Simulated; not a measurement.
# Monolayer H-WS2: surface electronic structure, part 4 of 4

How far below the vacuum do the levels of monolayer H-WS2 lie, and where along the normal do they sit?

What experiments report for this system:
- Spin–orbit splitting, valence band splitting at K: 0.42 eV (k-resolved PEEM (microARPES), EDC fits; transferred single layer on hBN flake, annealed in UHV). “Imaging microscopic electronic contrasts at the interface of single-layer WS2 with oxide and boron nitride substrates”, 2019, arxiv:1903.10400.
- Band energy, valence band maximum at K above the local valence band maximum at Gamma: 0.2 eV (k-resolved PEEM (microARPES), EDC fits; transferred single layer; same offset found on SiO2, TiO2 and hBN; one value quoted for all three substrates (hBN, SiO2, TiO2); bands strongly broadened on the oxides). “Imaging microscopic electronic contrasts at the interface of single-layer WS2 with oxide and boron nitride substrates”, 2019, arxiv:1903.10400.
- Band energy, valence band maximum at K, binding energy below Fermi level: 1.59 eV (nanoARPES, EDC fit; CVD island on bilayer graphene/SiC, n-type; 300 K; Relative to Fermi level, so depends on substrate and doping; peak positions vary up to 70 meV on the same substrate). “Nanoscale mapping of quasiparticle band alignment”, 2019, pmc:6650412.

DFT, r2SCAN, plane-wave PAW, default files, scalar-relativistic (the session's first sound run).

So far, gap on the k-mesh (eV): step 2 (the crystal that the slab is cut from, r2SCAN) 1.43; step 3 (relaxation, r2SCAN) 1.87; step 4 (bands by layer, r2SCAN) 1.87; step 5 (with spin–orbit coupling, r2SCAN spin-orbit) 1.65.

## (7) Maps in the surface zone

System of this step: WS2. The cell holds 3 atoms: 2 S and 1 W. Cell: a = 3.183 Å, b = 3.183 Å, c = 18.119 Å, α = 90.0°, β = 90.0°, γ = 120.0°. It derives from WS2. How the cell was made: sheets cut from a layered crystal; 1 sheet. Regions: L1, 1 atom (1 S); L2, 1 atom (1 W); L3, 1 atom (1 S). Vacuum lies along c.

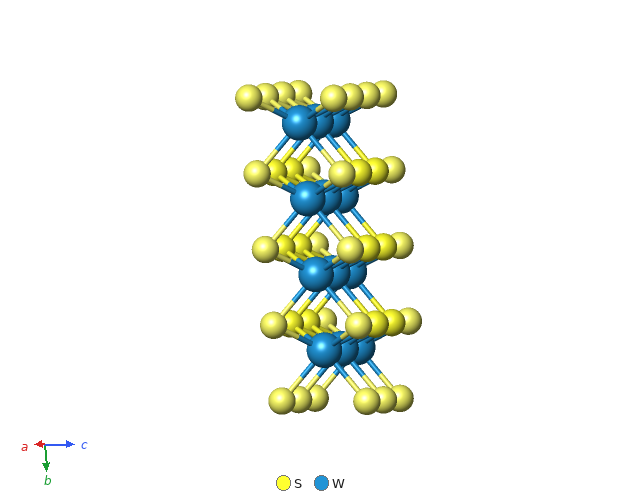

The cell of this step (sulfur yellow, tungsten blue). 2×3×1 cells are drawn. Some periodic images of atoms are drawn too.

Analysers record intensity over the zone at fixed energy, so the same weights are taken on a square grid of wave vectors.

The input, input.yaml:

```yaml
crystal:
  lattice:
    - [3.1829541698, 0.0, 0.0]
    - [-1.5914770849, 2.7565191702, 0.0]
    - [0.0, 0.0, 18.1191469069]
  atoms:
    - { symbol: S, position: [0.3333333331, 0.6666666669, 0.5859391334] }
    - { symbol: W, position: [-2.0e-10, 2.0e-10, 0.499995457] }
    - { symbol: S, position: [0.3333333331, 0.6666666669, 0.4140517806] }
kpoints:
  mp_grid: { grid: [12, 12, 1] }
scf:
  occupations: { method: fermi_dirac, width: 0.02 }
  n_extra_bands: 8
hamiltonian:
  xc: r2scan
  pseudopotentials: { kind: paw }
output:
  forces: true
  write_potential: true
  volumetric_format: []
  eigenstates:
    kpoints:
      - [0.2841984, -0.2620016, 0.0]
      - [0.3736736, -0.3067392, 0.0]
      - [0.4631488, -0.3514768, 0.0]
      - [-0.447376, -0.3962144, 0.0]
      - [-0.3579008, -0.440952, 0.0]
      - [-0.2684256, -0.4856896, 0.0]
      # [... 73 more points ...]
      - [-0.0894752, 0.0447376, 0.0]
      - [0.0, 0.0, 0.0]
    e_range: [-3.0, 1.5]
    unfold:
      supercell_matrix: [[1, 0, 0], [0, 1, 0], [0, 0, 1]]
      layers:
        axis: 3
        edges: [0.193166, 0.435442, 0.456957, 0.543043, 0.564558, 0.806834]
```

Launch:

```sh
$ dft run input.yaml --threads 2 --pin off --max-ram 4096MiB --backend cpu --events-out ev --progress --plain --runs-dir out
```

Numbers of over 12 decimals in the logs are rounded to 6 here.

The program printed:

```text
[...]
Crystal: 3 atoms, lattice volume = 158.975 Å³
Basis set: ecut = 500 eV, 4057 PW (Γ), exchange–correlation on 96×96×540 points (64 copies of the dense FFT grid, shifted against one another)
Bands: 21, of which v1, the nominal top of the filled ones, is band 13 counted from 1 (12 counted from 0)
Symmetry: 12 space group operations
[...]
k-points: 19 of 144 (time reversal used)
[...]
SCF iter   1: F=—  HF=-12211.542095 eV  |F-HF|=—  |Δ(HF+E_count)|=         —  Δρ=4.82e-3  dr2=3.58e-2  dr2_τ=8.54e-2  ethr=1.77e-3  ⟨swp⟩=9.5  Hψ=2843  notcnv=0  defer=1
[...]
SCF iter   7: F=-12211.613682 eV  HF=-12211.613681 eV  |F-HF|=2.84e-8  |Δ(HF+E_count)|=   2.43e-6  Δρ=4.31e-6  dr2=2.25e-8  dr2_τ=2.38e-9  ethr=3.85e-10  ⟨swp⟩=21.7  Hψ=4006  notcnv=0
SCF 1 converged in 7 iterations: F = -12211.613682 eV  dr2 = 2.25e-8
[...]
SCF converged after 7 iterations
Free energy (F): -12211.613682 eV
[...]
Internal energy: -12211.613682 eV  (E = F + TS)
E sigma→0 (E₀):  -12211.613682 eV
Fermi energy:    0.672437 eV
[...]
--- Forces (eV/Å), atoms counted from 1 ---
  atom   1  S      0.00000000    -0.00000000     0.02670133
  atom   2  W      0.00000000     0.00000000     0.00000000
  atom   3  S      0.00000000    -0.00000000    -0.02670133
  max |Σ_I F_I| component: 9.25e-18 eV/Å
--- Band table (eV; the first three rows and the last of 19) ---
  k-point 0: bands = [... 9 lower, -2.4807, -2.0689, -2.0689, -0.2592, 2.7984, 2.7984, 2.9630, 2.9630, ... 4 higher]
  k-point 1: bands = [... 9 lower, -2.9391, -2.2529, -1.8142, -0.3284, 2.6992, 2.7202, 2.8553, 3.0204, ... 4 higher]
  k-point 2: bands = [... 9 lower, -2.9253, -2.6843, -1.7709, -0.6211, 2.3096, 2.6212, 2.7708, 3.5340, ... 4 higher]
  k-point 18: bands = [... 9 lower, -4.3700, -3.6820, -2.7704, -0.3013, 1.6107, 3.3429, 4.0258, 5.6189, ... 4 higher]
```

The job ended after 37 s (2 threads of Arm Neoverse V1, shared host; peak memory 0.68 GiB).

This step gave:

```
free energy         : -12211.6137 eV
Fermi energy        : 0.6724 eV
symmetry operations : 12
```

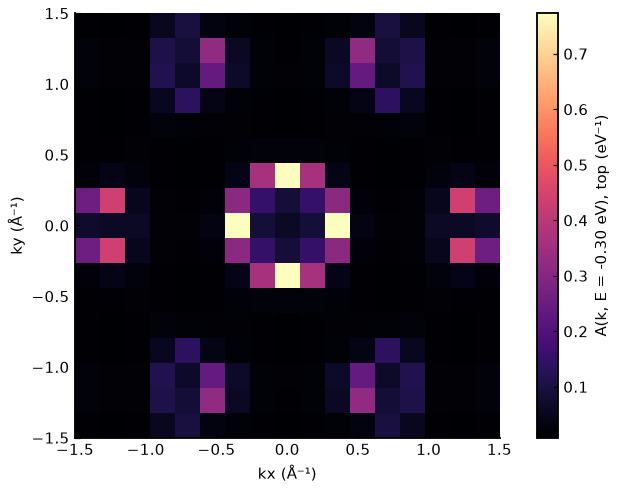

A(k, E = -0.30 eV), top over kx and ky. Zero: valence-band maximum; centre [0, 0, 0]; axes [1, 0, 0], [0, 1, 0].

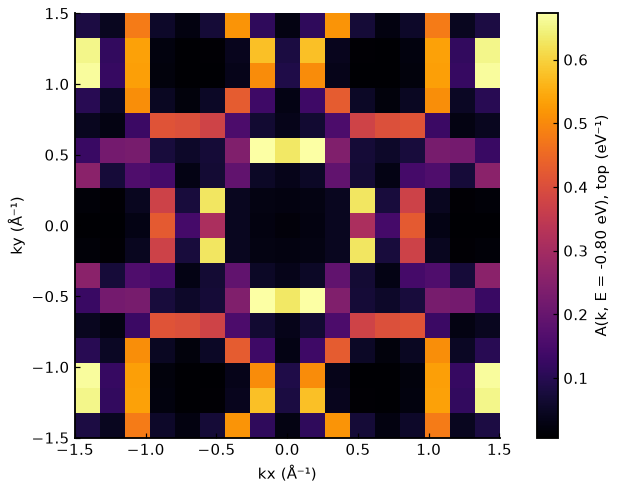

A(k, E = -0.80 eV), top over kx and ky. Zero: valence-band maximum; centre [0, 0, 0]; axes [1, 0, 0], [0, 1, 0].

Levels are drawn here with a half width of 0.08 eV, so heights of A(k,E) don't compare between steps with other widths.

In the map at -0.30 eV the intensity peaks 0.35 Å⁻¹ from the map's centre (the map runs past the first zone), and 10 % of the points pass 30 % of that peak; the grid step of 0.18 Å⁻¹ is coarse against sharp contours.

## (8) Spin texture

This step: DFT, r2SCAN, plane-wave PAW, default files, with spin-orbit coupling.

With spinors each state has a spin direction, which spin-resolved photoemission measures; a small grid round the zone centre shows its winding.

The input, input.yaml:

```yaml
crystal:
  lattice:
    - [3.1829541698, 0.0, 0.0]
    - [-1.5914770849, 2.7565191702, 0.0]
    - [0.0, 0.0, 18.1191469069]
  atoms:
    - { symbol: S, position: [0.3333333331, 0.6666666669, 0.5859391334] }
    - { symbol: W, position: [-2.0e-10, 2.0e-10, 0.499995457] }
    - { symbol: S, position: [0.3333333331, 0.6666666669, 0.4140517806] }
kpoints:
  mp_grid: { grid: [12, 12, 1] }
  band_path:
    path:
      - [-0.1266457, -0.0463556, 0.0]
      - [-0.0949843, -0.0621863, 0.0]
      - [-0.0633229, -0.078017, 0.0]
      - [-0.0316614, -0.0938477, 0.0]
      - [0.0, -0.1096784, 0.0]
      - [0.0316614, -0.1255091, 0.0]
      # [... 73 more points ...]
      - [0.0949843, 0.0621863, 0.0]
      - [0.1266457, 0.0463556, 0.0]
    npoints: 1
scf:
  occupations: { method: fermi_dirac, width: 0.02 }
  n_extra_bands: 16
hamiltonian:
  xc: r2scan
  pseudopotentials: { kind: paw_fr }
output:
  forces: true
  write_potential: true
  volumetric_format: []
  fatbands: true
magnetization:
  noncollinear: true
  spin_orbit: true
```

The program printed:

```text
[...]
Crystal: 3 atoms, lattice volume = 158.975 Å³
Basis set: ecut = 500 eV, 4057 PW (Γ), exchange–correlation on 96×96×540 points (64 copies of the dense FFT grid, shifted against one another)
Bands: 42, of which v1, the nominal top of the filled ones, is band 26 counted from 1 (25 counted from 0)
Symmetry: 12 space group operations + 12 with time reversal
[...]
k-points: 19 of 144 (time reversal used)
Projection manifold: j_resolved (fully-relativistic pseudo-atomic orbitals)
[...]
SCF iter   1: F=—  HF=-12186.830957 eV  |F-HF|=—  |Δ(HF+E_count)|=         —  Δρ=2.62e-2  dr2=1.11e0  dr2_τ=2.02e-2  dr2_m=0.00e0 (ungated)  ethr=3.10e-3  |M|=0.00e0 ∫|m|=0.00e0 μB  |m|>n=0.0e0 m-floor=0.0e0 τ_xc=0.0e0  β_m=0.30  ⟨swp⟩=12.2  Hψ=5720  notcnv=0  defer=51
[...]
SCF iter   9: F=-12186.765639 eV  HF=-12186.765639 eV  |F-HF|=1.60e-10  |Δ(HF+E_count)|=   1.65e-8  Δρ=7.67e-7  dr2=4.48e-10  dr2_τ=6.75e-11  dr2_m=0.00e0 (ungated)  ethr=1.78e-10  |M|=0.00e0 ∫|m|=0.00e0 μB  |m|>n=0.0e0 m-floor=0.0e0 τ_xc=0.0e0  ⟨swp⟩=9.8  Hψ=5196  notcnv=0
SCF 1 converged in 9 iterations: F = -12186.765639 eV  dr2 = 4.48e-10
[...]
SCF converged after 9 iterations
Magnetization: |M| = 0.0000 μB,  M = (+0.0000, +0.0000, +0.0000) μB
Absolute magnetization: 0.0000 μB (∫|m|)
  site 0: m = (+0.0000, +0.0000, +0.0000) μB, |m| = 0.0000 μB  (R = 0.99 Å)
  site 1: m = (+0.0000, +0.0000, +0.0000) μB, |m| = 0.0000 μB  (R = 0.99 Å)
  site 2: m = (+0.0000, +0.0000, +0.0000) μB, |m| = 0.0000 μB  (R = 0.99 Å)
Free energy (F): -12186.765639 eV
[...]
Internal energy: -12186.765639 eV  (E = F + TS)
E sigma→0 (E₀):  -12186.765639 eV
Fermi energy:    0.754151 eV
[...]
--- Forces (eV/Å), atoms counted from 1 ---
  atom   1  S      0.00000000    -0.00000000     0.02157864
  atom   2  W      0.00000000     0.00000000     0.00000000
  atom   3  S      0.00000000    -0.00000000    -0.02157864
  max |Σ_I F_I| component: 2.31e-18 eV/Å
--- Band table (eV; the first three rows and the last of 19) ---
  k-point 0: bands = [... 22 lower, -1.9594, -1.9594, -0.2326, -0.2326, 2.7201, 2.7201, 2.7522, 2.7522, ... 12 higher]
  k-point 1: bands = [... 22 lower, -1.8080, -1.8080, -0.3050, -0.3050, 2.5713, 2.5713, 2.7676, 2.7676, ... 12 higher]
  k-point 2: bands = [... 22 lower, -1.7761, -1.7761, -0.6022, -0.6022, 2.2375, 2.2375, 2.6636, 2.6636, ... 12 higher]
  k-point 18: bands = [... 22 lower, -2.8087, -2.7390, -0.5124, -0.0682, 1.5812, 1.6076, 3.3157, 3.3301, ... 12 higher]
```

Wall time 3.2 min (2 threads); peak memory 1.2 GiB; 6.3 min of CPU time.

This step gave:

```
free energy                                                         : -12186.7656 eV
Fermi energy                                                        : 0.7542 eV
gap on the k-mesh                                                   : 1.649 eV
ionisation potential, upper face                                    : 5.715 eV
upper vacuum level less the lowest empty level (Kohn–Sham affinity) : 4.066 eV
ionisation potential, lower face                                    : 5.715 eV
```

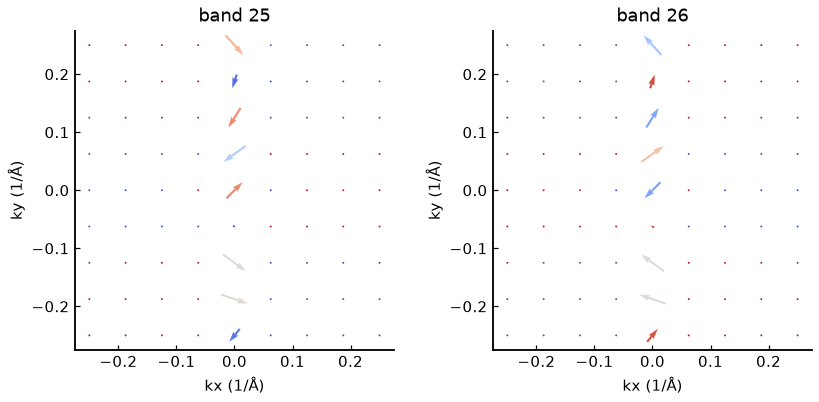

Spin of the bands with the largest spin expectation: arrows in the plane, colour for the normal part (red up, blue down).

Over the map, band 25 has a mean tangential spin of +0.03, a mean radial spin of -0.01 and a mean |σz| of 0.91, mostly out of the plane. Bands are counted by energy, so a crossing mixes characters, and in degenerate pairs only the sum is defined.

## (9) Other settings

This step: DFT, r2SCAN, plane-wave PAW, default files, scalar-relativistic; changed: hamiltonian.pseudopotentials = {"kind": "paw", "source": "dft"}.

Some settings are changed to see whether the read-outs move.

The input, input.yaml:

```yaml
crystal:
  lattice:
    - [3.1829541698, 0.0, 0.0]
    - [-1.5914770849, 2.7565191702, 0.0]
    - [0.0, 0.0, 18.1191469069]
  atoms:
    - { symbol: S, position: [0.3333333331, 0.6666666669, 0.5859391334] }
    - { symbol: W, position: [-2.0e-10, 2.0e-10, 0.499995457] }
    - { symbol: S, position: [0.3333333331, 0.6666666669, 0.4140517806] }
kpoints:
  mp_grid: { grid: [12, 12, 1] }
scf:
  occupations: { method: fermi_dirac, width: 0.02 }
  n_extra_bands: 8
hamiltonian:
  xc: r2scan
  pseudopotentials: { kind: paw, source: dft }
output:
  forces: true
  write_potential: true
  volumetric_format: []
  dos:
    projected: true
    de: 0.05
    e_range: [-30, 12]
    method: { smearing: { sigma: 0.12, scheme: gaussian } }
```

The program printed:

```text
[...]
Crystal: 3 atoms, lattice volume = 158.975 Å³
Basis set: ecut = 950 eV, 10453 PW (Γ), exchange–correlation on 144×144×864 points (64 copies of the dense FFT grid, shifted against one another)
Bands: 28, of which v1, the nominal top of the filled ones, is band 20 counted from 1 (19 counted from 0)
Symmetry: 12 space group operations
[...]
k-points: 19 of 144 (time reversal used)
[...]
SCF iter   9: F=-19706.463381 eV  HF=-19706.463381 eV  |F-HF|=1.16e-9  |Δ(HF+E_count)|=   6.42e-8  Δρ=1.86e-6  dr2=4.23e-9  dr2_τ=1.38e-9  ethr=2.50e-10  ⟨swp⟩=22.8  Hψ=5508  notcnv=0
SCF 1 converged in 9 iterations: F = -19706.463381 eV  dr2 = 4.23e-9
[...]
SCF converged after 9 iterations
Free energy (F): -19706.463381 eV
[...]
Internal energy: -19706.463381 eV  (E = F + TS)
E sigma→0 (E₀):  -19706.463381 eV
Fermi energy:    1.190837 eV
[...]
--- Forces (eV/Å), atoms counted from 1 ---
  atom   1  S     -0.00000000    -0.00000000     0.03315184
  atom   2  W      0.00000000    -0.00000000     0.00000000
  atom   3  S     -0.00000000    -0.00000000    -0.03315184
  max |Σ_I F_I| component: 3.15e-16 eV/Å
--- Band table (eV; the first three rows and the last of 19) ---
  k-point 0: bands = [... 16 lower, -1.9632, -1.5492, -1.5492, 0.2584, 3.3190, 3.3190, 3.4827, 3.4827, ... 4 higher]
  k-point 1: bands = [... 16 lower, -2.4206, -1.7333, -1.2958, 0.1892, 3.2186, 3.2406, 3.3751, 3.5411, ... 4 higher]
  k-point 2: bands = [... 16 lower, -2.4068, -2.1650, -1.2532, -0.1035, 2.8289, 3.1412, 3.2911, 4.0552, ... 4 higher]
  k-point 18: bands = [... 16 lower, -3.8527, -3.1638, -2.2531, 0.2183, 2.1296, 3.8645, 4.5474, 6.1412, ... 4 higher]
```

The job ended after 36 s (2 threads; peak memory 1.7 GiB).

This step gave:

- free energy: -19706.4634 eV
- Fermi energy: 1.191 eV
- gap on the k-mesh: 1.871 eV
- share of occupied states in no projected shell: 0.0072 of the occupied states in the window
- ionisation potential, upper face: 5.906 eV
- upper vacuum level less the lowest empty level (Kohn–Sham affinity): 4.035 eV
- ionisation potential, lower face: 5.906 eV

Simulated valence spectra by photon energy, shown to 13 eV, since a deeper line would dwarf them at some energies; the 100 % can be that line's tail at the edge; this run's widths, added to any smearing of the DOS itself: Gaussian 0.2 eV, Lorentzian 0.1 eV plus 0.03 an eV of depth. Table of intensity by binding energy, zero at the valence-band maximum; values in % of the maximum within 13 eV:

```
binding energy (eV)  40.8 eV  600 eV  1486.7 eV  8047.8 eV
                  0     22.9    19.8       23.7       21.8
                  2     48.0    84.0       62.1       43.7
                  4     43.6    57.3       51.5       42.3
                  6     50.5    64.6       59.9       52.9
                  8     1.31    6.35       3.87       2.00
                 10    0.780    7.02       4.09       2.01
                 12     3.21    14.9       11.2       9.41
```

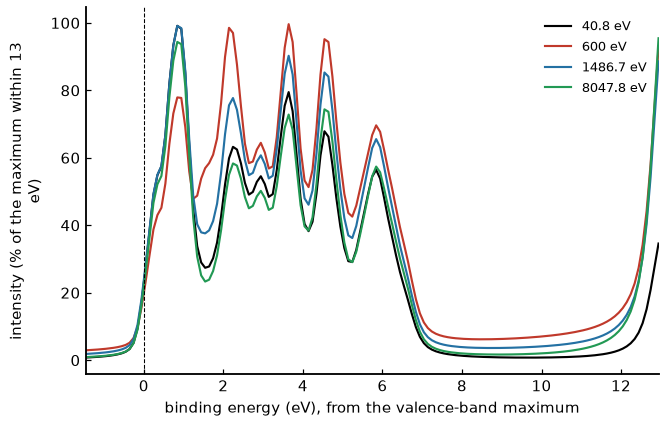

Intensity, plotted against binding energy.

Maxima picked by a test of local sharpness, so broad peaks and shoulders can be missing; peaks within 0.45 eV of a curve's cut are left out. Valence peaks, by row:

```
photon energy (eV)  binding energy (eV)  height (% of the maximum within 13 eV)  main shell  its share (%)
              40.8                13.17                                   41.58        W 5d          57.91
              40.8                5.818                                    56.5        W 5d          85.52
              40.8                4.568                                   68.63        W 5d          80.97
              40.8                3.618                                   79.58        W 5d          84.04
              40.8                2.918                                   54.56        W 5d          86.06
              40.8                2.268                                   63.53        W 5d          77.65
              40.8               0.8676                                     100        W 5d          95.66
               600                13.22                                   116.6        S 3s          79.29
               600                5.868                                   69.78        S 3p          47.56
               600                4.568                                   96.48        S 3p          48.89
               600                3.668                                     100        S 3p          54.01
               600                2.918                                   64.49        S 3p           49.9
               600                2.168                                   99.46        S 3p          64.82
               600               0.9176                                   78.76        W 5d          72.07
              1487                13.22                                   110.9        S 3s          75.64
              1487                5.868                                   65.59        W 5d          68.42
              1487                4.568                                   86.43        W 5d          59.96
              1487                3.668                                   90.36        W 5d          68.62
              1487                2.918                                   60.77        W 5d          72.06
              1487                2.218                                   77.99        W 5d          57.23
              1487               0.8676                                     100        W 5d          89.21
              8048                13.22                                   121.1        S 3s           79.3
              8048                5.868                                   57.56        W 5d          78.35
              8048                4.568                                    75.5        W 5d          68.98
              8048                3.668                                   72.86        W 5d          85.53
              8048                2.918                                   50.21        W 5d          87.65
              8048                2.268                                   58.63        W 5d          78.85
              8048               0.8676                                   95.22        W 5d          94.15
```

Spectra as before, but with a recipe of its own (widths, and in some runs the light), which changes peak heights and what is resolved: Gaussian 0.2 eV, Lorentzian 0.1 eV plus 0.03 times the binding energy, unpolarised light, analyser at 54.7°, emission 30° from the normal, Fermi edge at 77 K; some photon energies differ too.

Side by side:

| quantity | this run | base run | difference |
| --- | --- | --- | --- |
| ionisation potential, upper face (eV) | 5.9059 | 5.9058 | 1.0e-4 |
| upper vacuum level less the lowest empty level (Kohn–Sham affinity) (eV) | 4.0347 | 4.0359 | -0.00120 |
| gap on the k-mesh (eV) | 1.8712 | 1.8699 | 0.00123 |

The ionisation potential, upper vacuum level less the lowest empty level (Kohn–Sham affinity) and gap on the k-mesh move by 0.00 eV at most against the base run, so this change doesn't matter for them.

## (10) What came out

| Quantity | Value |
| --- | --- |
| ionisation potential | 5.91 eV |
| electron affinity (Kohn–Sham) | 4.04 eV |

What this shows: The valence top of monolayer H-WS2 lies 5.91 eV below the vacuum and the lowest empty level 4.04 eV without spin–orbit coupling (5.71 and 4.07 eV with it). The gap on the path is indirect, from Γ to K; with spin–orbit coupling it is direct at K, 1.65 eV. The scalar-relativistic gap is 0.44 eV wider than in the crystal as given, the usual direction, since the bands that disperse along the stacking narrow in few sheets; relaxation of the sheet may add to it. At 1486.7 eV the valence spectrum has its highest listed peaks within 13 eV at 0.8 eV (W 5d), 2.3 eV (W 5d), 3.6 eV (W 5d), 4.6 eV (W 5d) and 5.8 eV (W 5d), and the deeper S 3s line at 13.3 eV is higher still. The shell named is the one with most of the intensity, cross sections included, not always the one with most states there. With spin-orbit coupling on, the ionisation potential moves from 5.91 to 5.71 eV. Against experiment, the spin–orbit splitting of the valence top at K is 0.44 eV here and 0.42 eV measured (“Imaging microscopic electronic contrasts at the interface of single-layer WS2 with oxide and boron nitride substrates”, 2019, arxiv:1903.10400), alike to 0.05 eV. Against experiment, the valence top at K less that at Γ, with spin–orbit coupling, is 0.16 eV here and 0.20 eV measured (“Imaging microscopic electronic contrasts at the interface of single-layer WS2 with oxide and boron nitride substrates”, 2019, arxiv:1903.10400), alike to 0.05 eV. The measured sheets lay on substrates, which the free-standing cell leaves out. The affinity uses the Kohn–Sham gap, which is too small, so the true affinity is lower and the true ionisation potential usually higher.

[Logs are printed without paths, hosts, clocks, repeated set-up lines and the standing remarks that a program may print on its own settings, such as how far it seeks lower states.]

[Hosts, paths, dates, database ids (printed as entryN), source tags and the programs' standing remarks are cut or masked in the printed files.]

[Maps of the electrostatic potential energy from the program leave out the sawtooth potential of an applied field or a dipole correction, so their vacuum need not be flat; work functions include it.]
